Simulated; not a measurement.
# Mg on the In site in MgIn₂S₄: how the atoms around it move

Mg on the In site in MgIn₂S₄, a crystal with space group Fd3̄m: charge state −1, in a supercell of 56 atoms. The atoms were relaxed with PBEsol.

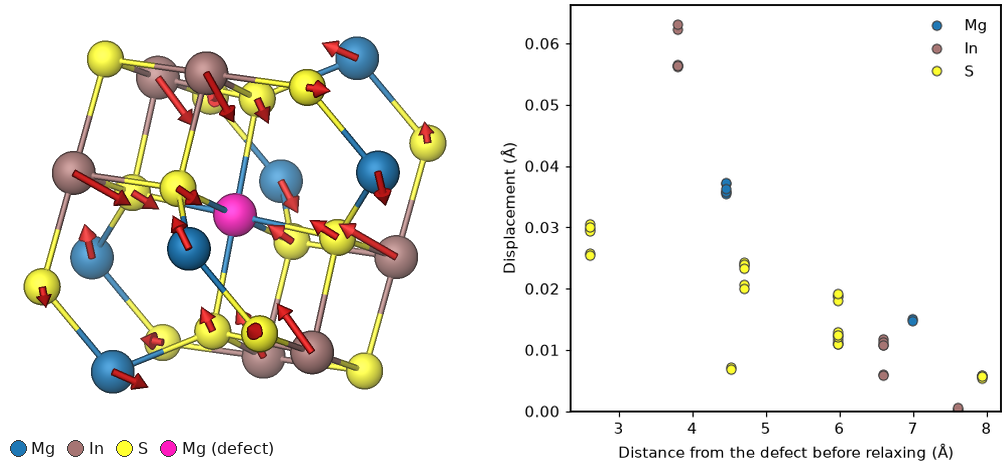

Left: the surroundings of the defect before relaxing, with arrows 24 times as long as the displacements. Right: how far each other atom moves.

The nearest neighbours of the Mg atom are six S. Their distance from it shrinks from 2.61 to 2.59 Å on average. The largest displacement of another atom is 0.06 Å; beyond 5.4 Å, half the shortest distance between a defect and its periodic image, no atom moves by more than 0.02 Å.

Cost of the run (relaxation of atoms, PBEsol, Mg9In15S32, 56 atoms, charge -1, k-mesh 1×1×1, cutoff 420 eV): 79 s of wall time on 4 threads of Arm Neoverse V1, shared host.
